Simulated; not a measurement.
**Single-point calculation of CdTe**

System: CdTe (2 atoms in the cell).
Method: DFT PBE, scalar-relativistic, plane waves, PAW, PAW set soft_1, no spin polarisation.

The structure derives from an entry of the Crystallography Open Database. Figures and captions count atoms from 1; the log counts them from 0 in places.

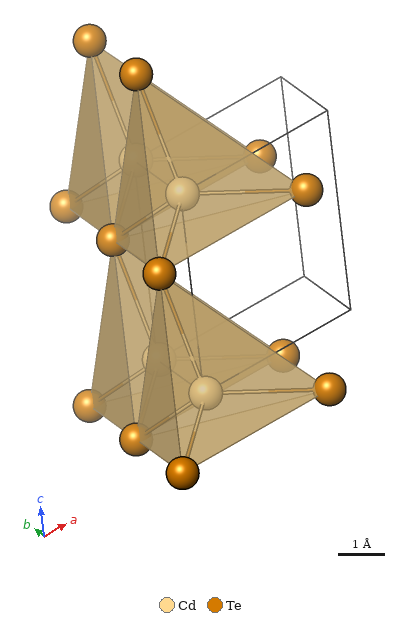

The structure as given in the input (polyhedral view of the cell of the calculation, set on other vectors, seen slightly off an axis; polyhedra are completed across the faces of the cell).

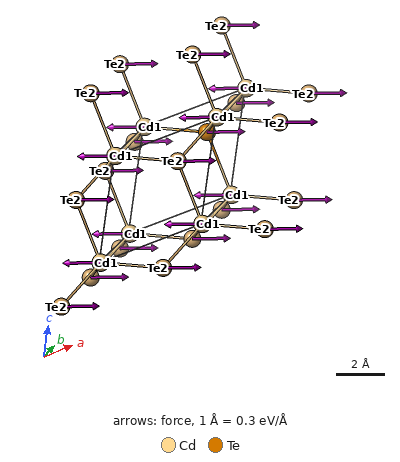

Forces on the atoms as pink arrows (ball-and-stick view of the cell of the calculation, set on other vectors, seen slightly off an axis; neighbours outside the cell are drawn fainter; atoms are numbered from 1 in the order of the input). The largest act on Cd1 (0.51 eV/Å); Te2 (0.51 eV/Å). The geometry is not a stationary point of this energy.

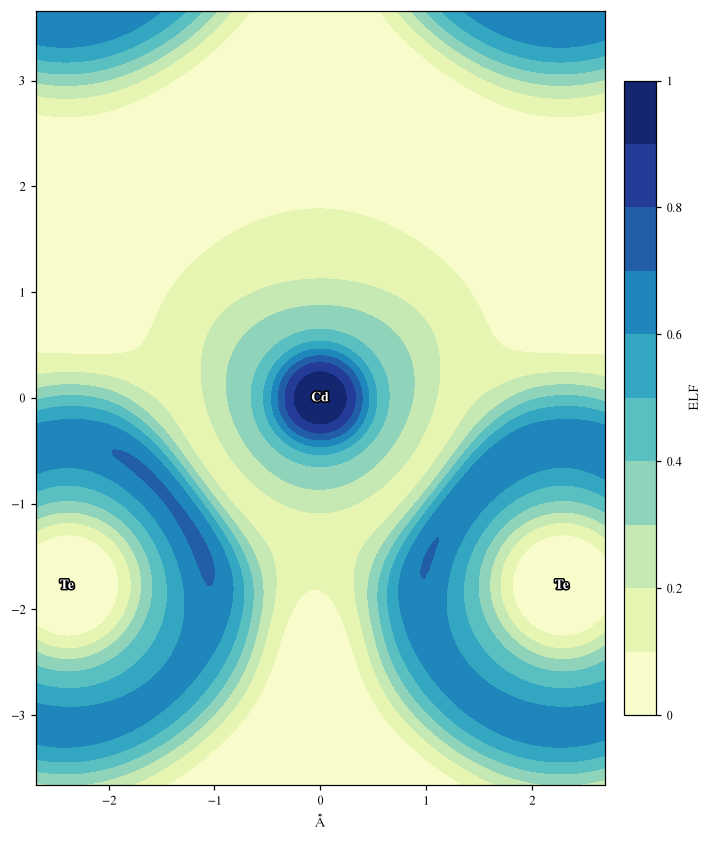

Electron localisation function on the (11̄0) plane of the conventional cell. The section cuts through Cd and Te sites. Cd–Te (2.90 Å): the ELF peaks at about 0.70 in the valence shell of Te, 1.2 Å from its nucleus, and drops to about 0.15 between the two atoms. Cd–Te (2.97 Å): the ELF peaks at about 0.70 in the valence shell of Te, 1.3 Å from its nucleus, and drops to about 0.15 between the two atoms. The strong features right at Cd lie inside the PAW spheres (semicore, d or f shells) and say nothing about bonding. The fields are those of the smooth PAW valence density.

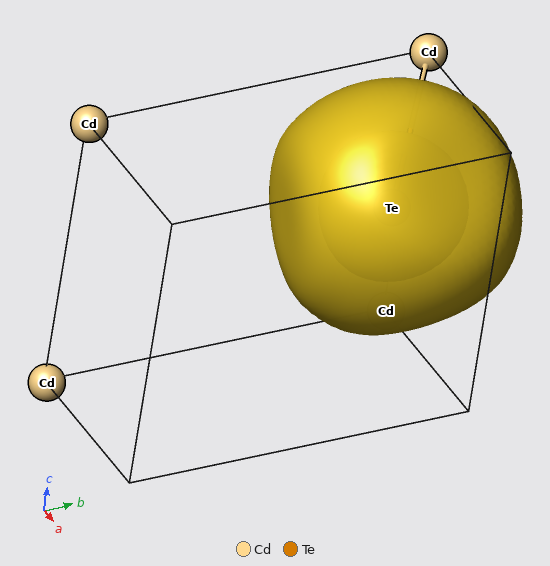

Isosurface of the electron localisation function at 0.5 (yellow), seen slightly off an axis. Only the valence region is drawn (cores and ρ < 0.01 e/Å³ removed). Sticks mark near contacts. The outline is the cell set on symmetry axes. Along the contacts the grid gives the following. Cd–Te (2.76 Å): the ELF is about 0.50 at the midpoint. Cd–Te (2.83 Å): the ELF is about 0.50 at the midpoint.

These pictures come from the run below.

## The input
```yaml
crystal:
  lattice:
    - [0.0, 3.3088765048, 3.3088765048]
    - [3.3088765048, 0.0, 3.3088765048]
    - [3.3088765048, 3.3088765048, 0.0]
  atoms:
    - { symbol: Cd, position: [0.0047750347, -0.0143553257, -0.0047750347] }
    - { symbol: Te, position: [0.7457932543, 0.762646862, 0.7542067457] }
basis:
  ecutwfc: 420
kpoints:
  mp_grid: { grid: [10, 10, 10] }
hamiltonian:
  xc: pbe
  pseudopotentials: { kind: paw, paw: { folder: soft_1 } }
scf:
  occupations: { method: gaussian, width: 0.05 }
output:
  forces: true
  stress: true
  eigenvalues: true
  write_density: true
  write_potential: true
  elf: true
  volumetric_format: npy
```

Run as:
```bash
dft run input.yaml --threads 1 --pin off --max-ram 2048MiB --backend cpu --events-out ev --progress --plain --runs-dir out
```

## Output
```
Engine: dft, x86_64-unknown-linux-gnu
Pseudopotentials: kind: paw
Pseudopotential: Cd, paw, valence charge 20, recommended cutoff 420 eV (normal), [file]
Pseudopotential: Te, paw, valence charge 16, recommended cutoff 420 eV (normal), [file]
Functional definition: PBE
  parameter kappa = 0.804
  parameter beta = 0.06672455060314922
  exchange = pbe_x(kappa = kappa, mu = beta*pi^2/3)
  correlation = pbe_c(beta = beta)
Crystal: 2 atoms, lattice volume = 72.456 Å³
Basis set: ecut = 420 eV, 1411 PW (Γ), exchange–correlation on 64×64×64 points (8 copies of the dense FFT grid, shifted against one another)
Bands: 22, of which v1, the nominal top of the filled ones, is band 18 counted from 1 (17 counted from 0)
Symmetry: 1 space group operations
Space group: P1 (ITA 1), of the structure as read, at distance tolerance 4.2e-5 Å
k-points: 504 of 1000 (time reversal used)
Non-local potential: Cd, projectors of the file, l = 0: 3, l = 1: 2, l = 2: 2, l = 3: 1
Non-local potential: Te, projectors of the file, l = 0: 2, l = 1: 2, l = 2: 2, l = 3: 1
PAW form: soft (Blöchl's): semilocal exchange-correlation on the pseudo side does not see the compensation charge
PAW one-centre angular grid: Cd, 590 points (default); XC on 64 Gauss nodes
PAW one-centre angular grid: Te, 590 points (default); XC on 64 Gauss nodes
Initial density: superposition of atomic densities (chi_scale 0.1, normalization cell, long waves kept (reshape's long-wave potential 0.00 eV rms))
Initial wavefunctions: pseudopotential atomic-orbital guess
Functional: x = pbe(κ = 0.804, μ = 0.2195149727645171), c = pbe(β = 0.06672455060314922)
SCF iter   1: F=—  HF=-15235.502965 eV  |F-HF|=—  |Δ(HF+E_count)|=         —  Δρ=2.09e-2  dr2=2.21e-1  ethr=3.10e-3  ⟨swp⟩=7.2  Hψ=55966  notcnv=0
preconditioner: auto → none  [insulator: Δε(μ)=0.417 eV  Ē_g=11.354 eV  σ=0.050 eV  W_gap=1.00  n_scr=14 (ndim 8)  ℏωp=18.5 eV  f_vac=0.180  D(μ)=0.00/eV (n_scr^D=0)  ε∞_Penn≈3.7]
SCF iter   2: F=—  HF=-15235.471891 eV  |F-HF|=—  |Δ(HF+E_count)|=   3.11e-2  Δρ=8.56e-3  dr2=4.58e-2  ethr=6.13e-4  ⟨swp⟩=4.0  Hψ=27990  notcnv=0
SCF iter   3: F=—  HF=-15235.473058 eV  |F-HF|=—  |Δ(HF+E_count)|=   1.17e-3  Δρ=4.26e-3  dr2=8.39e-3  ethr=1.27e-4  ⟨swp⟩=2.1  Hψ=17209  notcnv=0
SCF iter   4: F=—  HF=-15235.473996 eV  |F-HF|=—  |Δ(HF+E_count)|=   9.38e-4  Δρ=5.61e-4  dr2=8.82e-5  ethr=2.33e-5  ⟨swp⟩=2.3  Hψ=22739  notcnv=0
SCF iter   5: F=—  HF=-15235.474054 eV  |F-HF|=—  |Δ(HF+E_count)|=   5.81e-5  Δρ=1.00e-4  dr2=3.94e-6  ethr=2.45e-7  ⟨swp⟩=2.7  Hψ=19794  notcnv=0
SCF iter   6: F=—  HF=-15235.474056 eV  |F-HF|=—  |Δ(HF+E_count)|=   2.03e-6  Δρ=2.76e-5  dr2=5.44e-7  ethr=1.10e-8  ⟨swp⟩=2.0  Hψ=18144  notcnv=0
SCF iter   7: F=-15235.474056 eV  HF=-15235.474056 eV  |F-HF|=1.15e-8  |Δ(HF+E_count)|=   8.31e-8  Δρ=3.37e-6  dr2=9.95e-9  ethr=2.78e-10  ⟨swp⟩=11.9  Hψ=86262  notcnv=0
SCF 1 converged in 7 iterations: F = -15235.474056 eV  dr2 = 9.95e-9
  greatest PAW one-centre occupation: 1.000 electrons in one spin orbital (limit 2), on the Cd atom at site 0 (counted from 0), in its partial waves of l = 0
SCF converged after 7 iterations
Free energy (F): -15235.474056 eV
Harris-Foulkes:  -15235.474056 eV  (|F-HF|=1.15e-8)
Internal energy: -15235.474056 eV  (E = F + TS)
E sigma→0 (E₀):  -15235.474056 eV
Fermi energy:    6.938340 eV
--- Per-component energies (eV) ---
  E_band       = -815.683255
  E_kinetic    = 612.007503
  E_local      = -5949.681553  (includes V_loc(G=0)·N_el)
  E_nonlocal   = 186.361196
  E_hartree    = 2794.251167
  E_xc         = -278.260830
  E_vxc        = -297.013734  (∫ρ·V_xc dr)
  E_paw        = -8771.918708  (= ΣΔE_a)
  E_vpaw       = -955.853938  (= ΣTr[D̂ρ^β])
  E_aug_tail   = 0.000432  (compensation charges beyond the density's cutoff)
  E_ewald      = -3828.233264
  E_smearing   = -0.000000  (= −TS)
  E_closure    = -0.000000  (closes the sum)
  Σ components = -15235.474056   (vs F -15235.474056, Δ=0.00e0)
--- Forces (eV/Å), atoms counted from 1 ---
  atom   1  Cd     0.44594589     0.08753875     0.23124934
  atom   2  Te    -0.44594068    -0.08753369    -0.23124548
  max |Σ_I F_I| component: 5.21e-6 eV/Å
--- Stress (GPa, compression-positive) ---
        0.138378       0.628820       0.220193
        0.628820       0.311491       1.227533
        0.220193       1.227533       0.265769
  P = ⅓ Tr σ = 0.2385 GPa (2.385 kbar)
--- Band table (eV; the first three rows and the last of 504) ---
  k-point 0: bands = ["-95.4057", "-56.4635", "-56.4617", "-56.4607", "-29.3058", "-29.3012", "-29.2846", "-29.2737", "-29.2713", "-4.2595", "-1.5500", "-1.5032", "-1.4553", "-1.2877", "-1.2838", "6.4694", "6.6043", "6.6818", "7.1948", "11.1943", "11.2392", "11.3684"]
  k-point 1: bands = ["-95.4057", "-56.4635", "-56.4617", "-56.4607", "-29.3058", "-29.3012", "-29.2846", "-29.2736", "-29.2713", "-4.2273", "-1.5434", "-1.4891", "-1.4388", "-1.2882", "-1.2833", "5.7294", "6.3979", "6.5912", "7.9032", "11.1408", "11.3323", "11.5117"]
  k-point 2: bands = ["-95.4057", "-56.4635", "-56.4617", "-56.4607", "-29.3058", "-29.3012", "-29.2846", "-29.2736", "-29.2712", "-4.1429", "-1.5261", "-1.4684", "-1.3671", "-1.2887", "-1.2797", "4.6079", "6.1988", "6.4289", "8.3922", "11.3902", "11.5596", "11.8306"]
  k-point 503: bands = ["-95.4057", "-56.4636", "-56.4617", "-56.4607", "-29.3060", "-29.3009", "-29.2844", "-29.2736", "-29.2713", "-3.8980", "-1.4284", "-1.4073", "-1.2890", "-1.2821", "-0.9908", "2.3295", "5.7944", "5.9902", "8.5149", "11.7210", "12.0783", "13.6809"]
```

## Summary

| quantity | value |
| --- | --- |
| outcome | converged |
| space group (tolerance 0.01 Å) | P1 (1) |
| electrons treated | 36 |
| free energy | −15235.4741 eV |
| Fermi energy | 6.938 eV |
| gap on the k-point mesh | 0.51 eV |
| pressure | 0.24 GPa |
| largest force (length of the vector) | 0.510 eV/Å |
| hardware | 1 thread of AMD EPYC (Zen 3), 32 GiB of memory available, shared host |
| wall time | 67 s |
| peak memory | 0.94 GiB |
